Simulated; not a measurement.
# Bands of ZrSe₂ along high-symmetry lines

ZrSe₂ (space group P3̄m1, No. 164); a = 3.766 Å and c = 6.192 Å. The plot shows bands calculated with the PBEsol functional (a plane-wave cutoff of 1170 eV and 12 × 12 × 6 k-points). Dots are the computed points. Zero is the top of the valence band.

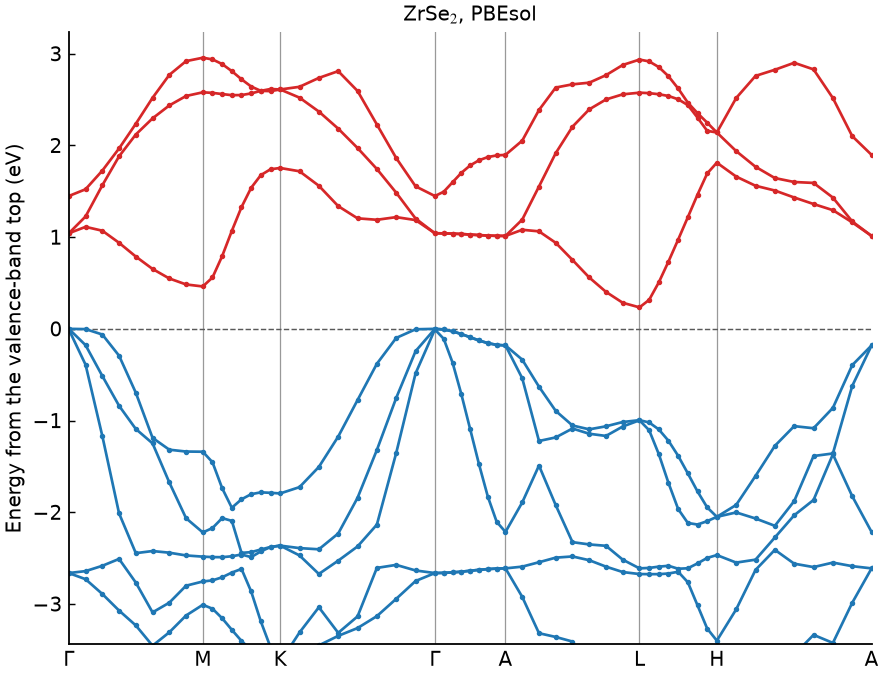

## Questions

1. Where on the path does the valence band peak?
2. Where does the lowest empty state lie?
3. Is the gap on this path direct, and how large is it?

## Answers

1. At Γ.
2. At L.
3. Indirect, 0.23 eV; the smallest vertical gap is 1.04 eV.

PBEsol as a rule gives too small a gap, so the measured one is probably larger. Spin–orbit coupling isn't included.

What the underlying runs cost (PBEsol, ZrSe2, 3 atoms, k-mesh 12×12×6, cutoff 1170.1 eV), all on 8 threads of Arm Neoverse V2, shared host:

| run | dense mesh | wall time |
| --- | --- | --- |
| relaxation of atoms | – | 18 s |
| SCF, dense-mesh levels and bands, from a saved state | 18×18×8 | 15 s |
